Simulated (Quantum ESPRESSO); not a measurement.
## Monolayer InSe, strain +4 %: surface electronic structure

Aim: the bands that angle-resolved photoemission would see on monolayer InSe, strain +4 %, and the vacuum level. Spin–orbit coupling is left out of the bands unless a step names it.

Method: DFT, PBEsol, plane waves, ultrasoft GBRV pseudopotentials, scalar-relativistic, in Quantum ESPRESSO 7.5.

## 1. Set-up

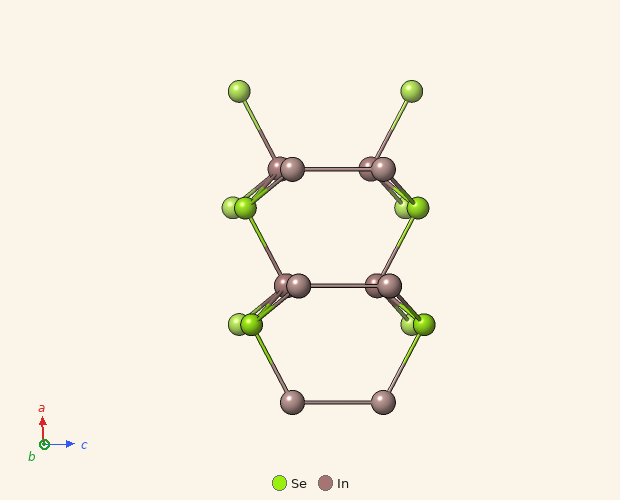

The starting structure, seen from the side, with the c axis across the page (selenium green, indium brown). 2×1×1 cells are drawn. Some periodic images of atoms are drawn too.

The cell holds 4 atoms: 2 Se and 2 In. Cell: a = 4.160 Å, b = 4.160 Å, c = 20.358 Å, α = 90.0°, β = 90.0°, γ = 120.0°. It derives from InSe. How the cell was made: sheets cut from a layered crystal; 1 sheet; biaxial strain (%): 4. Regions: L1, 1 atom (1 Se); L2, 1 atom (1 In); L3, 1 atom (1 In); rest, 1 atom (1 Se). Vacuum lies along c.

## 2. Relaxation

Levels and vacuum steps follow bond lengths, so the atoms are relaxed first. A dispersion term is on.

File relax.in:

```
&control
  calculation = 'relax'
  prefix = 'pes'
  outdir = './tmp'
  pseudo_dir = './pp'
  tprnfor = .true.
  nstep = 45
  forc_conv_thr = 0.00117
/
&system
  ibrav = 0
  nat = 4
  ntyp = 2
  ecutwfc = 40.0
  ecutrho = 200.0
  occupations = 'smearing'
  nbnd = 27
  smearing = 'fd'
  degauss = 0.00147
  vdw_corr = 'dft-d3'
  dftd3_version = 4
/
&electrons
  conv_thr = 2.4e-08
  mixing_beta = 0.3
  electron_maxstep = 120
  mixing_mode = 'local-TF'
/
&ions
/
ATOMIC_SPECIES
Se 78.9710 se_pbesol_v1.uspp.F.UPF
In 114.8180 in_pbesol_v1.4.uspp.F.UPF
CELL_PARAMETERS angstrom
 4.160000000 0.000000000 0.000000000
 -2.080000000 3.602665680 0.000000000
 0.000000000 0.000000000 20.357712000
ATOMIC_POSITIONS crystal
Se 0.333333333 0.666666667 0.631589247
In 0.666666667 0.333333333 0.569360054
In 0.666666667 0.333333333 0.430805780
Se 0.333333333 0.666666667 0.368410753
K_POINTS automatic
6 6 1 0 0 0
```

On the command line:

```bash
OMP_NUM_THREADS=1 mpirun -n 4 pw.x -nk 4 -in relax.in > relax.out
```

What it wrote:

```text
Program PWSCF v.7.5 starts

     This program is part of the open-source Quantum ESPRESSO suite
     for quantum simulation of materials; please cite
         "P. Giannozzi et al., J. Phys.:Condens. Matter 21 395502 (2009);
         "P. Giannozzi et al., J. Phys.:Condens. Matter 29 465901 (2017);
         "P. Giannozzi et al., J. Chem. Phys. 152 154105 (2020);
          URL
     in publications or presentations arising from this work. More details at

     Parallel version (MPI & OpenMP), running on       4 processor cores
     Number of MPI processes:                 4
     Threads/MPI process:                     1

     MPI processes distributed on     1 nodes
     506271 MiB available memory on the printing compute node when the environment starts

     Current dimensions of program PWSCF are:
     Max number of different atomic species (ntypx) = 10
     Max number of k-points (npk) =  40000
     Max angular momentum in pseudopotentials (lmaxx) =  4
     Message from routine setup:
     using ibrav=0 with symmetry is DISCOURAGED, use correct ibrav instead

     K-points division:     npool     =       4
     Subspace diagonalization in iterative solution of the eigenvalue problem:
     a serial algorithm will be used

     G-vector sticks info
     --------------------
     sticks:   dense  smooth     PW     G-vecs:    dense   smooth      PW
     Sum         847     673    199                98423    70319   11309

     Using Slab Decomposition

     bravais-lattice index     =            0
     lattice parameter (alat)  =       7.8613  a.u.
     unit-cell volume          =    2058.9361 (a.u.)^3
     number of atoms/cell      =            4
     number of atomic types    =            2
     number of electrons       =        38.00
     number of Kohn-Sham states=           27
     kinetic-energy cutoff     =      40.0000  Ry
     charge density cutoff     =     200.0000  Ry
     scf convergence threshold =      2.4E-08
     mixing beta               =       0.3000
     number of iterations used =            8  local-TF  mixing
     energy convergence thresh.=      1.0E-04
     force convergence thresh. =      1.2E-03
     Exchange-correlation= SLA  PW   PSX  PSC
                           (   1   4  10   8   0   0   0)
     nstep                     =           45

     celldm(1)=   7.861261  celldm(2)=   0.000000  celldm(3)=   0.000000
     celldm(4)=   0.000000  celldm(5)=   0.000000  celldm(6)=   0.000000

     crystal axes: (cart. coord. in units of alat)
               a(1) = (   1.000000   0.000000   0.000000 )
               a(2) = (  -0.500000   0.866025   0.000000 )
               a(3) = (   0.000000   0.000000   4.893681 )

     reciprocal axes: (cart. coord. in units 2 pi/alat)
               b(1) = (  1.000000  0.577350 -0.000000 )
               b(2) = (  0.000000  1.154701  0.000000 )
               b(3) = (  0.000000 -0.000000  0.204345 )

     PseudoPot. # 1 for Se read from file:
     ./pp/se_pbesol_v1.uspp.F.UPF
     Pseudo is Ultrasoft + core correction, Zval =  6.0
     Generated by new atomic code, or converted to UPF format
     Using radial grid of  877 points,  6 beta functions with:
                l(1) =   0
                l(2) =   0
                l(3) =   1
                l(4) =   1
                l(5) =   2
                l(6) =   2
     Q(r) pseudized with  8 coefficients,  rinner =    1.300   1.300   1.300
                                                       1.300   1.300

     PseudoPot. # 2 for In read from file:
     ./pp/in_pbesol_v1.4.uspp.F.UPF
     Pseudo is Ultrasoft + core correction, Zval = 13.0
     Generated by new atomic code, or converted to UPF format
     Using radial grid of  889 points,  6 beta functions with:
                l(1) =   0
                l(2) =   0
                l(3) =   1
                l(4) =   1
                l(5) =   2
                l(6) =   2
     Q(r) pseudized with  6 coefficients,  rinner =    1.400   1.400   1.400
                                                       1.400   1.400

     atomic species   valence    mass     pseudopotential
     Se                6.00    78.97100     Se( 1.00)
     In               13.00   114.81800     In( 1.00)

      6 Sym. Ops. (no inversion) found

   Cartesian axes

     site n.     atom                  positions (alat units)
         1        Se     tau(   1) = (  -0.0000000   0.5773503   3.0907962  )
         2        In     tau(   2) = (   0.5000000   0.2886751   2.7862663  )
         3        In     tau(   3) = (   0.5000000   0.2886751   2.1082260  )
         4        Se     tau(   4) = (  -0.0000000   0.5773503   1.8028846  )

     --------------------------------------------
     DFT-D3 Dispersion Correction (3-body terms):
     --------------------------------------------
       Reference C6 values for interpolation:

         atom   Coordination number   C6
         Se         0.000           427.35
         Se         0.990           427.57
         Se         1.981           421.05
         In         0.000          1515.48
         In         0.963          1357.98
         In         1.938           855.83
         In         2.935           621.66

       Values used:

         atom   Coordination number  R0_AB[au]  C6      C8
         Se         2.895            3.332    421.05  29958.37
         In         4.166            4.027    621.66  91928.88
         In         4.164            4.027    621.66  91928.88
         Se         2.893            3.332    421.05  29958.37

         Molecular C6 ( Ry / a.u.^6 ) =      8254.71

     number of k points=     7  Fermi-Dirac smearing, width (Ry)=  0.0015
                       cart. coord. in units 2pi/alat
        k(    1) = (   0.0000000   0.0000000   0.0000000), wk =   0.0555556
        k(    2) = (   0.0000000   0.1924501   0.0000000), wk =   0.3333333
        k(    3) = (   0.0000000   0.3849002   0.0000000), wk =   0.3333333
        k(    4) = (   0.0000000  -0.5773503   0.0000000), wk =   0.1666667
        k(    5) = (   0.1666667   0.2886751   0.0000000), wk =   0.3333333
        k(    6) = (   0.1666667   0.4811252   0.0000000), wk =   0.6666667
        k(    7) = (   0.3333333   0.5773503   0.0000000), wk =   0.1111111

     Dense  grid:    98423 G-vectors     FFT dimensions: (  36,  36, 180)

     Smooth grid:    70319 G-vectors     FFT dimensions: (  32,  32, 160)

     Estimated max dynamical RAM per process >     154.63 MB

     Estimated total dynamical RAM >     546.44 MB

     Initial potential from superposition of free atoms

     starting charge      34.9999, renormalised to      38.0000

[...]
Forces acting on atoms (cartesian axes, Ry/au):

     atom    1 type  1   force =     0.00000000    0.00000000    0.00197234
     atom    2 type  2   force =     0.00000000    0.00000000   -0.00325832
     atom    3 type  2   force =     0.00000000    0.00000000    0.00364137
     atom    4 type  1   force =     0.00000000    0.00000000   -0.00235539

     Total force =     0.005772     Total SCF correction =     0.000083
     Energy error            =      2.5E-04 Ry
     Gradient error          =      3.6E-03 Ry/Bohr

     number of scf cycles    =   8
     number of bfgs steps    =   7

     energy             old  =    -353.1617322531 Ry
     energy             new  =    -353.1619839820 Ry

     CASE: energy            _new < energy            _old

     new trust radius        =       0.0074759870 bohr
     new conv_thr            =       0.0000000006 Ry

ATOMIC_POSITIONS (crystal)
Se               0.3333333330        0.6666666670        0.6257912794
In               0.6666666670        0.3333333330        0.5679380835
In               0.6666666670        0.3333333330        0.4321192589
Se               0.3333333330        0.6666666670        0.3743172122

     XML data file
     NEW-OLD atomic charge density approx. for the potential

[...]
per-process dynamical memory:    83.7 Mb

     Self-consistent Calculation

[...]
total energy              =    -353.16203017 Ry
[...]
iteration #  4     ecut=    40.00 Ry     beta= 0.30
     Davidson diagonalization with overlap
     ethr =  7.05E-09,  avg # of iterations =  4.4

[...]
total cpu time spent up to now is      127.1 secs

     total energy              =    -353.16203013 Ry
     estimated scf accuracy    <       0.00000206 Ry

     iteration #  5     ecut=    40.00 Ry     beta= 0.30
     Davidson diagonalization with overlap
     ethr =  5.43E-09,  avg # of iterations =  2.0

     negative rho (up, down):  2.112E-04 0.000E+00

     total cpu time spent up to now is      128.4 secs

     total energy              =    -353.16203001 Ry
     estimated scf accuracy    <       0.00000076 Ry

     iteration #  6     ecut=    40.00 Ry     beta= 0.30
     Davidson diagonalization with overlap
     ethr =  2.00E-09,  avg # of iterations =  2.0

     negative rho (up, down):  2.607E-04 0.000E+00

     total cpu time spent up to now is      129.6 secs

     total energy              =    -353.16203023 Ry
     estimated scf accuracy    <       0.00000030 Ry

     iteration #  7     ecut=    40.00 Ry     beta= 0.30
     Davidson diagonalization with overlap
     ethr =  7.87E-10,  avg # of iterations =  2.0

     negative rho (up, down):  2.750E-04 0.000E+00

     total cpu time spent up to now is      130.9 secs

     total energy              =    -353.16203026 Ry
     estimated scf accuracy    <       0.00000008 Ry

     iteration #  8     ecut=    40.00 Ry     beta= 0.30
     Davidson diagonalization with overlap
     ethr =  2.20E-10,  avg # of iterations =  2.0

     negative rho (up, down):  3.327E-04 0.000E+00

     total cpu time spent up to now is      132.2 secs

     total energy              =    -353.16203025 Ry
     estimated scf accuracy    <       0.00000003 Ry

     iteration #  9     ecut=    40.00 Ry     beta= 0.30
     Davidson diagonalization with overlap
     ethr =  9.14E-11,  avg # of iterations =  1.9

     negative rho (up, down):  3.427E-04 0.000E+00

     total cpu time spent up to now is      133.5 secs

     total energy              =    -353.16203025 Ry
     estimated scf accuracy    <          5.0E-09 Ry

     iteration # 10     ecut=    40.00 Ry     beta= 0.30
     Davidson diagonalization with overlap
     ethr =  1.32E-11,  avg # of iterations =  2.3

     negative rho (up, down):  3.488E-04 0.000E+00

     total cpu time spent up to now is      134.8 secs

     total energy              =    -353.16203024 Ry
     estimated scf accuracy    <          1.3E-09 Ry

     iteration # 11     ecut=    40.00 Ry     beta= 0.30
     Davidson diagonalization with overlap
     ethr =  3.39E-12,  avg # of iterations =  3.4

     negative rho (up, down):  3.506E-04 0.000E+00

     total cpu time spent up to now is      135.7 secs

     End of self-consistent calculation

          k = 0.0000 0.0000 0.0000 (  8699 PWs)   bands (ev):

[...]
4.1271   4.2736   4.2736

          k = 0.0000 0.1925 0.0000 (  8764 PWs)   bands (ev):

[...]
4.2076   4.4681   4.8404

          k = 0.0000 0.3849 0.0000 (  8802 PWs)   bands (ev):

[...]
4.9154   5.0759   5.7322

          k = 0.0000-0.5774 0.0000 (  8822 PWs)   bands (ev):

[...]
5.5924   5.9465   6.1037

          k = 0.1667 0.2887 0.0000 (  8814 PWs)   bands (ev):

[...]
-15.1469 -15.0154 -13.4726 -13.3559  -6.7874  -5.4275  -3.9571  -3.4029
    -3.1708  -3.1005  -1.5874   1.2514   1.6715   2.3534   3.3844   3.5167
     4.1728   4.8397   5.1896

          k = 0.1667 0.4811 0.0000 (  8798 PWs)   bands (ev):

   -15.6813 -15.5760 -15.5746 -15.4294 -15.3404 -15.2787 -15.2706 -15.1836
   -15.1527 -14.9858 -13.0793 -12.9969  -7.1276  -6.2055  -4.2141  -3.7892
    -3.6306  -2.8708  -2.2242   1.2366   1.2869   2.7023   3.3697   3.4786
     4.9327   5.8324   5.8511

          k = 0.3333 0.5774 0.0000 (  8886 PWs)   bands (ev):

   -15.6885 -15.5913 -15.5794 -15.4379 -15.3311 -15.2862 -15.2710 -15.1690
   -15.1676 -14.9798 -12.9378 -12.8688  -7.1616  -6.2723  -4.7346  -4.3900
    -3.2681  -2.7473  -2.5940   1.1927   1.6061   2.6093   3.8168   4.2991
     5.3943   5.7975   6.3960

     the Fermi energy is    -0.9142 ev

!    total energy              =    -353.16203023 Ry
     estimated scf accuracy    <          4.1E-10 Ry
     smearing contrib. (-TS)   =      -0.00000000 Ry
     internal energy E=F+TS    =    -353.16203023 Ry

     The total energy is F=E-TS. E is the sum of the following terms:
     one-electron contribution =   -1107.32119708 Ry
     hartree contribution      =     568.25461123 Ry
     xc contribution           =    -133.50398132 Ry
     ewald contribution        =     319.46361184 Ry
     DFT-D3 Dispersion         =      -0.05507490 Ry

     convergence has been achieved in  11 iterations

     negative rho (up, down):  3.506E-04 0.000E+00

     Forces acting on atoms (cartesian axes, Ry/au):

     atom    1 type  1   force =     0.00000000   -0.00000000    0.00060263
     atom    2 type  2   force =     0.00000000    0.00000000   -0.00042945
     atom    3 type  2   force =     0.00000000    0.00000000    0.00066021
     atom    4 type  1   force =     0.00000000    0.00000000   -0.00083339

     Total force =     0.001295     Total SCF correction =     0.000078
     Energy error            =      4.6E-05 Ry
     Gradient error          =      8.3E-04 Ry/Bohr

     bfgs converged in   9 scf cycles and   8 bfgs steps
     (criteria: energy <  1.0E-04 Ry, force <  1.2E-03 Ry/Bohr)

     End of BFGS Geometry Optimization

     Final energy             =    -353.1620302302 Ry

     File ./tmp/pes.bfgs deleted, as requested
Begin final coordinates

ATOMIC_POSITIONS (crystal)
Se               0.3333333330        0.6666666670        0.6257912794
In               0.6666666670        0.3333333330        0.5679380835
In               0.6666666670        0.3333333330        0.4321192589
Se               0.3333333330        0.6666666670        0.3743172122
End final coordinates

     XML data file, charge density, pseudopotentials, collected wavefunctions

     Called by init_run:

     Called by electrons:

     Called by c_bands:

     Called by *egterg:

     Called by h_psi:
                                        0.00s GPU  (     811 calls)

     General routines

     Parallel routines

=------------------------------------------------------------------------------=
   JOB DONE.
=------------------------------------------------------------------------------=
```

Run time: 2.3 min. Hardware: 4 MPI ranks of Arm Neoverse V2, shared host.

The steps of the relaxation:

```csv
step,energy less that of the first step (eV),largest force (eV/Å)
1,0.0000,0.5028
2,-0.0105,0.4222
3,-0.0192,0.3440
4,-0.0287,0.2392
5,-0.0377,0.2307
6,-0.0437,0.2915
7,-0.0475,0.2461
8,-0.0510,0.0936
9,-0.0516,0.0214
```

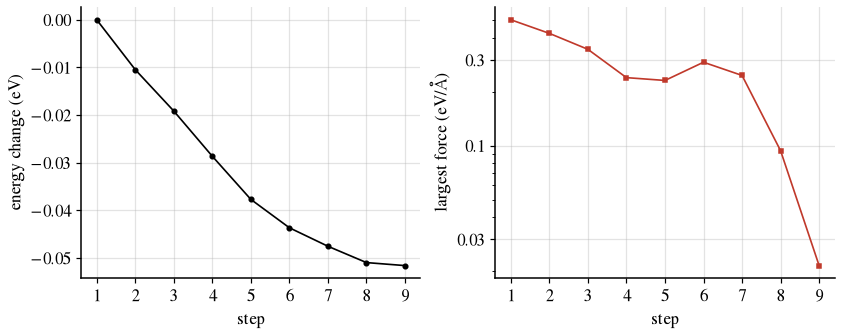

Energy and largest force along the relaxation.

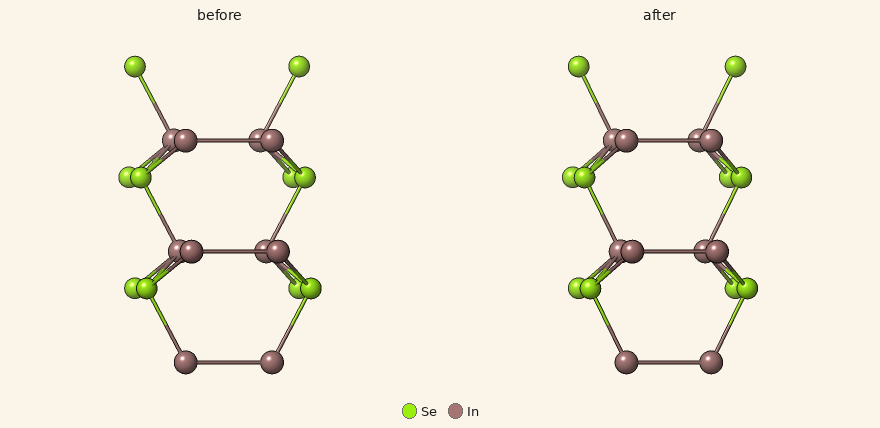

The structure before and after the relaxation, drawn at the same scale.

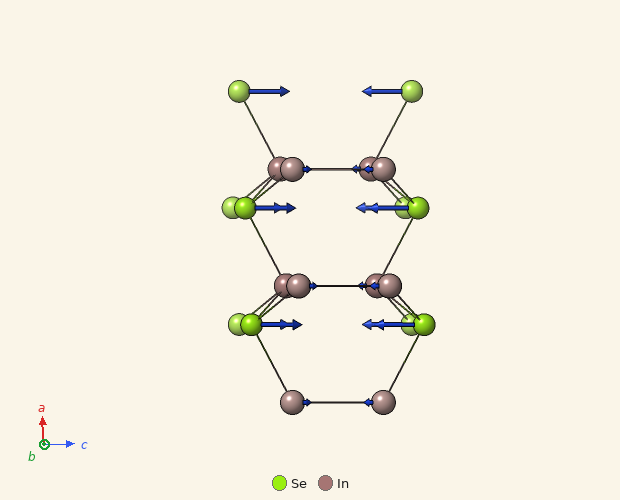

Displacements in the relaxation, exaggerated; the longest in the cell stands for 0.12 Å. 2×1×1 cells are drawn. Some periodic images of atoms are drawn too.

The atoms that moved most (Å):

```csv
atom,dx,dy,dz,length
Se4,0.000,0.000,0.120,0.120
Se1,0.000,0.000,-0.118,0.118
In2,0.000,0.000,-0.029,0.029
In3,0.000,0.000,0.027,0.027
```

This step gave:

| Property | Result |
| --- | --- |
| free energy | -4805.0142 eV |
| Fermi energy | -0.9142 eV |
| gap on the k-mesh | 0.9098 eV |

The relaxation ends 13 meV an atom lower, with a largest force of 0.021 eV/Å.

(Continued in part 2 of 3.)

[Logs are printed without paths, hosts, clocks, repeated set-up lines and the standing remarks that a program may print on its own settings, such as how far it seeks lower states.]

[Hosts, paths, dates, database ids (printed as entryN), source tags and the programs' standing remarks are cut or masked in the printed files.]

[Maps of the electrostatic potential energy from the unnamed code leave out the sawtooth potential of an applied field or a dipole correction, so their vacuum need not be flat; work functions include it.]
